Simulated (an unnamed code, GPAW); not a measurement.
**CdCl2 (model structure) sheet: optical absorption**

A sheet has no bulk dielectric constant, so the results for CdCl2 (model structure) are given per area. The cell was made here by substitution or stacking, whether or not such a phase is known. The cell is first relaxed with the unnamed code.

Method: DFT, PBE, plane-wave PAW (GPAW data sets), scalar-relativistic, RPA, optical limit, in GPAW 26.7.0.

### 1. The structure

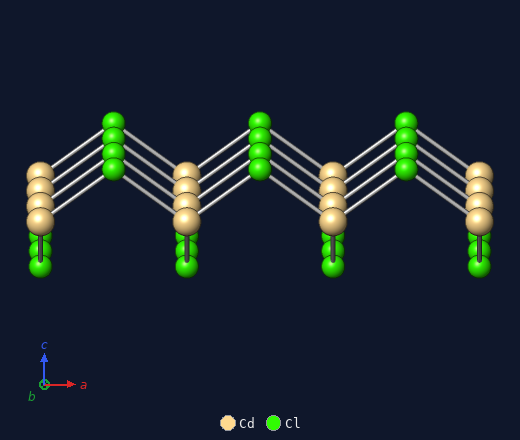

The cell as given, nearly edge on (cadmium orange, chlorine green). 3×3×1 cells are drawn. Some periodic images of atoms are drawn too.

The cell holds 3 atoms: 1 Cd and 2 Cl. Its edges and angles: a = 3.925 Å, b = 3.925 Å, c = 29.459 Å, α = 90.0°, β = 90.0°, γ = 90.0°. All Zn replaced by Cd in a single layer of ZnCl2. Vacuum lies along c. The height across the vacuum is the one that the program set for its solve, not the one typed.

### 2. Relaxation

Spectra hang on bond lengths, so the cell is first brought to its minimum.

This step: DFT, PBE, plane-wave PAW, default files, scalar-relativistic, relaxation (unnamed code).

The input, input.yaml:

```yaml
crystal:
  lattice:
    - [3.92472393, 0.0, 0.0]
    - [0.0, 3.92472393, 0.0]
    - [0.0, 0.0, 18.6675]
  atoms:
    - { symbol: Cd, position: [0.0, 0.0, 0.5] }
    - { symbol: Cl, position: [0.5, 0.0, 0.57578716] }
    - { symbol: Cl, position: [0.0, 0.5, 0.42421284] }
  periodic: [true, true, false]
kpoints:
  mp_grid: { grid: [6, 6, 1] }
scf:
  occupations: { method: fermi_dirac, width: 0.05 }
hamiltonian:
  xc: pbe
output:
  forces: true
  stress: true
relax:
  f_tol: 0.02
  max_steps: 50
  cell: {}
```

Started as:

```
> dft run input.yaml --threads 1 --pin off --max-ram 4096MiB --backend cpu --events-out ev --progress --plain --runs-dir out
```

Numbers of over 12 decimals in the logs are rounded to 6 here.

Log:

```text
Warning: crystal.periodic: the lattice vector that does not repeat stood 0.000° off the slab's normal, 18.668 Å along it as the deck builds it. The run solves the slab on a vector along the normal, 29.459 Å long, with every atom where it was (on the deck's vector they left 15.84 Å outside them, and the widest stretch free of ions among them is 1.41 Å). A fractional position that the run reports is one of the run's ce [...]
crystal.periodic: the lattice vector that does not repeat stood 0.000° off the slab's normal, 18.668 Å along it as the deck builds it. The run solves the slab on a vector along the normal, 29.459 Å long, with every atom where it was (on the deck's vector they left 15.84 Å outside them, and the widest stretch free of ions among them is 1.41 Å). A fractional position that the run reports is one of the run's cell, which [...]
Engine: dft, aarch64-unknown-linux-gnu
Pseudopotentials: kind: paw
Pseudopotential: Cd, paw, valence charge 20, recommended cutoff 420 eV (normal), Cd.paw
Pseudopotential: Cl, paw, valence charge 7, recommended cutoff 420 eV (normal), Cl.paw
Functional definition: PBE
  parameter kappa = 0.804
  parameter beta = 0.066725
  exchange = pbe_x(kappa = kappa, mu = beta*pi^2/3)
  correlation = pbe_c(beta = beta)
Crystal: 3 atoms, lattice volume = 453.771 Å³
Basis set: ecut = 420 eV, 8963 PW (Γ), exchange–correlation on 54×54×400 points (8 copies of the dense FFT grid, shifted against one another)
Bands: 21, of which v1, the nominal top of the filled ones, is band 17 counted from 1 (16 counted from 0)
Symmetry: 8 space group operations
Space group: P-4m2 (ITA 115), of the structure as read, at distance tolerance 7.7e-5 Å
k-points: 10 of 36
Non-local potential: Cd, projectors of the file, l = 0: 3, l = 1: 2, l = 2: 2, l = 3: 1
Non-local potential: Cl, projectors of the file, l = 0: 2, l = 1: 2, l = 2: 2
PAW form: soft (Blöchl's): semilocal exchange-correlation on the pseudo side does not see the compensation charge
PAW one-centre angular grid: Cd, 590 points (default); XC on 64 Gauss nodes
PAW one-centre angular grid: Cl, 110 points (default); XC on 64 Gauss nodes
Initial density: superposition of atomic densities (neutral atoms: chi_scale 0, normalization atom), corrected by the library's trained network
Initial wavefunctions: pseudopotential atomic-orbital guess
Functional: x = pbe(κ = 0.804, μ = 0.219515), c = pbe(β = 0.066725)
SCF iter   1: F=—  HF=-10416.495396 eV  |F-HF|=—  |Δ(HF+E_count)|=         —  Δρ=3.71e-4  dr2=1.79e-3  ethr=1.77e-3  ⟨swp⟩=12.7  Hψ=1631  notcnv=0
preconditioner: auto → Resta (q_TF=auto, 1.771 Å⁻¹)  ε∞=1.5  [insulator: Δε(μ)=3.976 eV  Ē_g=12.382 eV  σ=0.050 eV  W_gap=1.00  n_scr=44 (ndim 8)  ℏωp=8.9 eV  f_vac=0.797  D(μ)=0.00/eV (n_scr^D=0)  ε∞_Penn≈1.5  vacuum switching on, ρ_ref=1.1e-2 e/Å³]
SCF iter   2: F=—  HF=-10416.497553 eV  |F-HF|=—  |Δ(HF+E_count)|=   2.16e-3  Δρ=2.53e-4  dr2=5.77e-4  ethr=5.26e-6  ⟨swp⟩=3.4  Hψ=621  notcnv=0
SCF iter   3: F=—  HF=-10416.497702 eV  |F-HF|=—  |Δ(HF+E_count)|=   1.49e-4  Δρ=9.49e-5  dr2=6.88e-5  ethr=1.70e-6  ⟨swp⟩=2.1  Hψ=315  notcnv=0
SCF iter   4: F=—  HF=-10416.498104 eV  |F-HF|=—  |Δ(HF+E_count)|=   4.02e-4  Δρ=4.27e-5  dr2=1.01e-5  ethr=2.02e-7  ⟨swp⟩=3.0  Hψ=445  notcnv=0
SCF iter   5: F=—  HF=-10416.498112 eV  |F-HF|=—  |Δ(HF+E_count)|=   8.48e-6  Δρ=1.23e-5  dr2=1.49e-6  ethr=2.98e-8  ⟨swp⟩=2.6  Hψ=410  notcnv=0
SCF iter   6: F=-10416.498112 eV  HF=-10416.498112 eV  |F-HF|=4.07e-8  |Δ(HF+E_count)|=   1.95e-7  Δρ=3.64e-6  dr2=5.91e-8  ethr=2.94e-10  ⟨swp⟩=5.1  Hψ=1136  notcnv=0
SCF 1 converged in 6 iterations: F = -10416.498112 eV  dr2 = 5.91e-8
  greatest PAW one-centre occupation: 1.000 electrons in one spin orbital (limit 2), on the Cd atom at site 0 (counted from 0), in its partial waves of l = 0
relax step   1: F+E_penalty+E_count = -10416.49811192 eV  Δ(F+E_penalty+E_count) = +0.000e0 eV  max|allowed force component| = 8.315e-1 eV/Å  Δτ_max = 0.0000 Å  P = +2.542 N/m  Ω = 453.771 Å³  fix = [c, alpha, beta]  reactions: c +0.000 N/m  (6 SCF iters, dr2 threshold 1.00e-7 eV, accepted)
Crystal: 3 atoms, lattice volume = 462.767 Å³
Basis set: ecut = 420 eV, 9099 PW (Γ), exchange–correlation on 54×54×400 points (8 copies of the dense FFT grid, shifted against one another)
Initial density: handed on by an earlier stage of this run
Initial wavefunctions: those handed on with the density
iter 1 solved again at ethr=5.88e-5 eV; its pass at ethr=3.10e-3 eV (dr2=2.00e-2 eV) is discarded
SCF iter   1: F=—  HF=-10416.616739 eV  |F-HF|=—  |Δ(HF+E_count)|=         —  Δρ=1.66e-3  dr2=2.04e-2  ethr=5.88e-5  ⟨swp⟩=2.0  Hψ=1464  notcnv=0
preconditioner: auto → Resta (q_TF=auto, 1.766 Å⁻¹)  ε∞=1.5  [insulator: Δε(μ)=3.718 eV  Ē_g=12.025 eV  σ=0.050 eV  W_gap=1.00  n_scr=44 (ndim 8)  ℏωp=8.8 eV  f_vac=0.793  D(μ)=0.00/eV (n_scr^D=0)  ε∞_Penn≈1.5  vacuum switching on, ρ_ref=1.0e-2 e/Å³]
SCF iter   2: F=—  HF=-10416.611353 eV  |F-HF|=—  |Δ(HF+E_count)|=   5.39e-3  Δρ=7.91e-4  dr2=1.44e-3  ethr=5.88e-5  ⟨swp⟩=2.3  Hψ=308  notcnv=0
SCF iter   3: F=—  HF=-10416.611173 eV  |F-HF|=—  |Δ(HF+E_count)|=   1.80e-4  Δρ=3.36e-4  dr2=2.69e-4  ethr=4.25e-6  ⟨swp⟩=2.7  Hψ=370  notcnv=0
SCF iter   4: F=—  HF=-10416.611287 eV  |F-HF|=—  |Δ(HF+E_count)|=   1.14e-4  Δρ=6.07e-5  dr2=1.07e-5  ethr=7.92e-7  ⟨swp⟩=2.2  Hψ=331  notcnv=0
SCF iter   5: F=—  HF=-10416.611291 eV  |F-HF|=—  |Δ(HF+E_count)|=   3.65e-6  Δρ=1.63e-5  dr2=7.54e-7  ethr=3.15e-8  ⟨swp⟩=3.2  Hψ=432  notcnv=0
SCF iter   6: F=-10416.611291 eV  HF=-10416.611291 eV  |F-HF|=1.99e-8  |Δ(HF+E_count)|=   4.36e-7  Δρ=3.91e-6  dr2=4.61e-8  ethr=8.82e-10  ⟨swp⟩=6.0  Hψ=878  notcnv=0
SCF 2 converged in 6 iterations: F = -10416.611291 eV  dr2 = 4.61e-8
relax step   2: F+E_penalty+E_count = -10416.61129107 eV  Δ(F+E_penalty+E_count) = -1.132e-1 eV  max|allowed force component| = 4.606e-2 eV/Å  Δτ_max = 0.1003 Å  P = +0.542 N/m  Ω = 462.767 Å³  energy of the carried Pulay correction = -2.534e-4 eV  fix = [c, alpha, beta]  reactions: c +0.000 N/m  (6 SCF iters, dr2 threshold 3.00e-7 eV, accepted)
Crystal: 3 atoms, lattice volume = 468.809 Å³
Basis set: ecut = 420 eV, 9179 PW (Γ), exchange–correlation on 54×54×400 points (8 copies of the dense FFT grid, shifted against one another)
iter 1 solved again at ethr=3.41e-7 eV; its pass at ethr=3.10e-3 eV (dr2=1.16e-4 eV) is discarded
SCF iter   1: F=—  HF=-10416.616449 eV  |F-HF|=—  |Δ(HF+E_count)|=         —  Δρ=1.57e-4  dr2=1.52e-4  ethr=3.41e-7  ⟨swp⟩=4.4  Hψ=1609  notcnv=0
preconditioner: auto → Resta (q_TF=auto, 1.762 Å⁻¹)  ε∞=1.5  [insulator: Δε(μ)=3.648 eV  Ē_g=12.025 eV  σ=0.050 eV  W_gap=1.00  n_scr=44 (ndim 8)  ℏωp=8.7 eV  f_vac=0.793  D(μ)=0.00/eV (n_scr^D=0)  ε∞_Penn≈1.5  vacuum switching on, ρ_ref=1.0e-2 e/Å³]
SCF iter   2: F=—  HF=-10416.616451 eV  |F-HF|=—  |Δ(HF+E_count)|=   2.07e-6  Δρ=7.74e-5  dr2=2.70e-5  ethr=3.41e-7  ⟨swp⟩=2.0  Hψ=263  notcnv=0
SCF iter   3: F=—  HF=-10416.616456 eV  |F-HF|=—  |Δ(HF+E_count)|=   5.72e-6  Δρ=2.79e-5  dr2=5.17e-6  ethr=7.93e-8  ⟨swp⟩=2.4  Hψ=333  notcnv=0
SCF iter   4: F=-10416.616457 eV  HF=-10416.616457 eV  |F-HF|=5.23e-8  |Δ(HF+E_count)|=   3.29e-7  Δρ=8.07e-6  dr2=2.32e-7  ethr=8.82e-10  ⟨swp⟩=4.9  Hψ=1107  notcnv=0
SCF 3 converged in 4 iterations: F = -10416.616457 eV  dr2 = 2.32e-7
relax step   3: F+E_penalty+E_count = -10416.61645669 eV  Δ(F+E_penalty+E_count) = -5.166e-3 eV  max|allowed force component| = 1.100e-2 eV/Å  Δτ_max = 0.0036 Å  P = +0.312 N/m  Ω = 468.809 Å³  energy of the carried Pulay correction = -4.208e-4 eV  fix = [c, alpha, beta]  reactions: c +0.000 N/m  (4 SCF iters, dr2 threshold 3.00e-7 eV, accepted)
[...]
relax step   4: F+E_penalty+E_count = -10416.62222036 eV  Δ(F+E_penalty+E_count) = -5.764e-3 eV  max|allowed force component| = 4.986e-2 eV/Å  Δτ_max = 0.0258 Å  P = -0.015 N/m  Ω = 483.610 Å³  energy of the carried Pulay correction = -8.218e-4 eV  fix = [c, alpha, beta]  reactions: c -0.000 N/m  (6 SCF iters, dr2 threshold 1.48e-7 eV, accepted)
[...]
relax step   5: F+E_penalty+E_count = -10416.62297505 eV  Δ(F+E_penalty+E_count) = -7.547e-4 eV  max|allowed force component| = 2.612e-2 eV/Å  Δτ_max = 0.0153 Å  P = -0.040 N/m  Ω = 488.448 Å³  energy of the carried Pulay correction = -9.502e-4 eV  fix = [c, alpha, beta]  reactions: c -0.000 N/m  (5 SCF iters, dr2 threshold 1.55e-7 eV, accepted)
[...]
relax step   6: F+E_penalty+E_count = -10416.62310358 eV  Δ(F+E_penalty+E_count) = -1.285e-4 eV  max|allowed force component| = 9.266e-4 eV/Å  Δτ_max = 0.0067 Å  P = +0.008 N/m  Ω = 489.140 Å³  energy of the carried Pulay correction = -9.685e-4 eV  fix = [c, alpha, beta]  reactions: c +0.000 N/m  (5 SCF iters, dr2 threshold 4.27e-8 eV, accepted)
Basis set: ecut = 420 eV, 9611 PW (Γ), exchange–correlation on 60×60×400 points (8 copies of the dense FFT grid, shifted against one another)
Initial wavefunctions: pseudopotential atomic-orbital guess (no wavefunctions were taken with the density)
iter 1 solved again at ethr=5.65e-6 eV; its pass at ethr=3.10e-3 eV (dr2=1.92e-3 eV) is discarded
SCF iter   1: F=—  HF=-10416.623830 eV  |F-HF|=—  |Δ(HF+E_count)|=         —  Δρ=5.21e-5  dr2=2.23e-6  ethr=5.65e-6  ⟨swp⟩=4.0  Hψ=2190  notcnv=0
eigensolver tolerance schedule: the retry pair's looser diagonalisation over-reported the residual by 861.29 of it (diagonalisation noise at an unbounded share of the residual, at the tolerance the schedule requests for it); recorded, not acted on — ethr = c·dr2/N_el stays at c = 1.0e-1
preconditioner: auto → Resta (q_TF=auto, 1.749 Å⁻¹)  ε∞=1.5  [insulator: Δε(μ)=3.645 eV  Ē_g=11.988 eV  σ=0.050 eV  W_gap=1.00  n_scr=44 (ndim 8)  ℏωp=8.6 eV  f_vac=0.797  D(μ)=0.00/eV (n_scr^D=0)  ε∞_Penn≈1.5  vacuum switching on, ρ_ref=1.0e-2 e/Å³]
SCF iter   2: F=—  HF=-10416.623923 eV  |F-HF|=—  |Δ(HF+E_count)|=   9.38e-5  Δρ=2.33e-5  dr2=5.36e-7  ethr=6.55e-9  ⟨swp⟩=3.6  Hψ=522  notcnv=0
SCF iter   3: F=—  HF=-10416.623948 eV  |F-HF|=—  |Δ(HF+E_count)|=   2.44e-5  Δρ=6.66e-6  dr2=6.84e-8  ethr=1.58e-9  ⟨swp⟩=2.1  Hψ=301  notcnv=0
SCF iter   4: F=—  HF=-10416.623951 eV  |F-HF|=—  |Δ(HF+E_count)|=   3.16e-6  Δρ=1.20e-6  dr2=3.80e-9  ethr=2.01e-10  ⟨swp⟩=2.9  Hψ=407  notcnv=0
SCF iter   5: F=—  HF=-10416.623951 eV  |F-HF|=—  |Δ(HF+E_count)|=   1.69e-7  Δρ=3.75e-7  dr2=2.05e-10  ethr=1.12e-11  ⟨swp⟩=3.1  Hψ=398  notcnv=0
SCF iter   6: F=-10416.623951 eV  HF=-10416.623951 eV  |F-HF|=1.05e-9  |Δ(HF+E_count)|=   3.94e-8  Δρ=6.36e-8  dr2=1.72e-11  ethr=1.00e-12  ⟨swp⟩=6.4  Hψ=1339  notcnv=0
SCF 7 converged in 6 iterations: F = -10416.623951 eV  dr2 = 1.72e-11
relax step   7: F+E_penalty+E_count = -10416.62395107 eV  Δ(F+E_penalty+E_count) = -8.475e-4 eV  max|allowed force component| = 8.622e-4 eV/Å  Δτ_max = 0.0000 Å  P = +0.004 N/m  Ω = 489.140 Å³  fix = [c, alpha, beta]  reactions: c +0.000 N/m  stress off target by 4.50e-3 N/m on what of the cell is left free  SCF on the basis re-selected at this cell (its energy is not comparable with the rows above)  (6 SCF iters)
basis re-selected at this cell: Δ(F+E_penalty+E_count) = -8.475e-4 eV, ΔP = -0.003 N/m vs the last step (what re-selecting the basis moved, of the pressure what is left beyond the Pulay correction that the steps carried, after the strain that the cell walked since its last selection, with what the two solves' SCF thresholds leave and, on support functions, any second-order correction that the steps lacked; it is no measure of the basis error at this ecutwfc). The dense FFT grid was sized anew with the basis: this SCF ran on 30×30×200 points, the steps before it on 27×27×200, so part of this shift can come from that change (see relax.cell in the input reference). [rest of the remark cut]
SCF converged after 6 iterations
Free energy (F): -10416.623951 eV
Harris-Foulkes:  -10416.623951 eV  (|F-HF|=1.05e-9)
Internal energy: -10416.623951 eV  (E = F + TS)
E sigma→0 (E₀):  -10416.623951 eV
Fermi energy:    -6.083453 eV
--- Per-component energies (eV) ---
  E_band       = -964.095570
  E_kinetic    = 824.953004
  E_local      = -43499.177335  (includes V_loc(G=0)·N_el)
  E_nonlocal   = 91.934935
  E_hartree    = 21308.706020
  E_xc         = -389.204714
  E_vxc        = -463.192692  (∫ρ·V_xc dr)
  E_paw        = -5403.217174  (= ΣΔE_a)
  E_vpaw       = -536.025758  (= ΣTr[D̂ρ^β])
  E_aug_tail   = 0.000195  (compensation charges beyond the density's cutoff)
  E_ewald      = 16649.381117
  E_smearing   = -0.000000  (= −TS)
  E_closure    = -0.000000  (closes the sum)
  Σ components = -10416.623951   (vs F -10416.623951, Δ=0.00e0)
--- Forces (eV/Å), atoms counted from 1 ---
  atom   1  Cd    -0.00000000    -0.00000000     0.00000000
  atom   2  Cl     0.00000000     0.00000000     0.00086219
  atom   3  Cl     0.00000000     0.00000000    -0.00086219
  max |Σ_I F_I| component: 1.32e-16 eV/Å
--- 2D stress c σ (N/m, compression-positive) ---
        0.004497       0.000000      -0.000000
        0.000000       0.004497      -0.000000
       -0.000000      -0.000000       0.000000
  P = ½ c Tr σ = 0.0045 N/m
--- Relaxed structure (6 steps of the walk, 6 accepted, 1 SCFs on fresh bases) ---
  F+E_penalty+E_count = -10416.62395107 eV   max|allowed force component| = 8.622e-4 eV/Å   (the final SCF, on the basis selected at the relaxed cell)
  cell:  # Å, volume = 489.1405 Å³
    - [4.074812, 0.0, 0]
    - [0.0, 4.074812, 0.0]
    - [0, 0.0, 29.4590272372]
  atoms:
    - { symbol: Cd, position: [0, 0.0, 0.316838] }
    - { symbol: Cl, position: [0.5, 0.0, 0.366519] }
    - { symbol: Cl, position: [0, 0.5, 0.267157] }
```

The job ended after 40 s (1 thread of Arm Neoverse V2, shared host; peak memory 0.51 GiB).

With the open boundary the program solves in a cell lengthened to 29.5 Å along the normal; volumes below are of that cell.

Relaxation path:

| step | energy less that of the first step (eV) | largest force component (eV/Å) | volume (Å³) |
| --- | --- | --- | --- |
| 1 | 0.0000 | 0.8315 | 453.77 |
| 2 | -0.1132 | 0.0461 | 462.77 |
| 3 | -0.1183 | 0.0110 | 468.81 |
| 4 | -0.1241 | 0.0499 | 483.61 |
| 5 | -0.1249 | 0.0261 | 488.45 |
| 6 | -0.1250 | 0.0009 | 489.14 |
| 7* | -0.1258 | 0.0009 | 489.14 |

Relaxation steps marked * repeat the geometry before them on a plane-wave basis chosen anew for their cell, so energy and pressure can jump there.

Forces are held to the 8 operations that the run works with; a distortion that breaks them can't arise in this run.

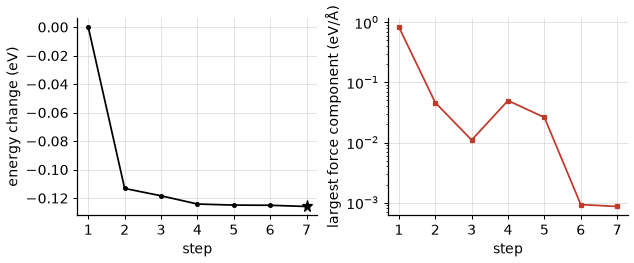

Energy and largest force along the relaxation. Stars mark steps on a basis chosen anew.

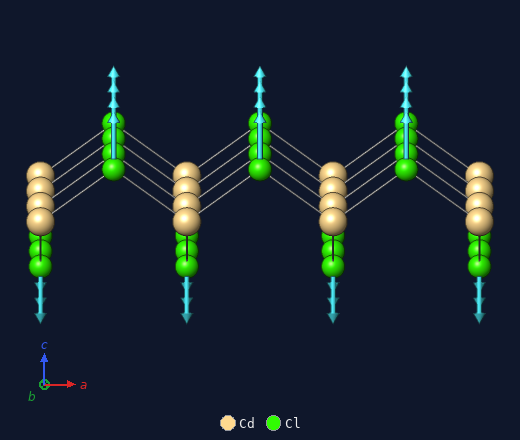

Displacements in the relaxation, exaggerated, measured against the changing cell; the longest in the cell stands for 0.05 Å. 3×3×1 cells are drawn. Some periodic images of atoms are drawn too.

```
cell as run  before  after  change
      a (Å)   3.925  4.075  +3.8 %
      b (Å)   3.925  4.075  +3.8 %
```

The atoms that moved most (Å, along periodic axes as changes of fractional coordinates times the final cell, across vacuum about the mean position):

```csv
atom,dx,dy,dz,length
Cl3,0.000,0.000,-0.049,0.049
Cl2,0.000,0.000,0.049,0.049
```

The relaxed structure:

```xyz
3
Lattice="4.0748 0.0000 0.0000 0.0000 4.0748 0.0000 0.0000 0.0000 29.4590" Properties=species:S:1:pos:R:3
Cd    0.0000    0.0000    9.3338
Cl    2.0374    0.0000   10.7973
Cl    0.0000    2.0374    7.8702
```

The relaxation ends with a largest force component of 8.6e-4 eV/Å.

[end of part 1 of 2]

[Machine, clock and banner lines and Python warnings are left out of the logs.]

[Logs are printed without paths, hosts, clocks, repeated set-up lines and the standing remarks that a program may print on its own settings, such as how far it seeks lower states.]

[Hosts, paths, dates, database ids (printed as entryN), source tags and the programs' standing remarks are cut or masked in the printed files.]
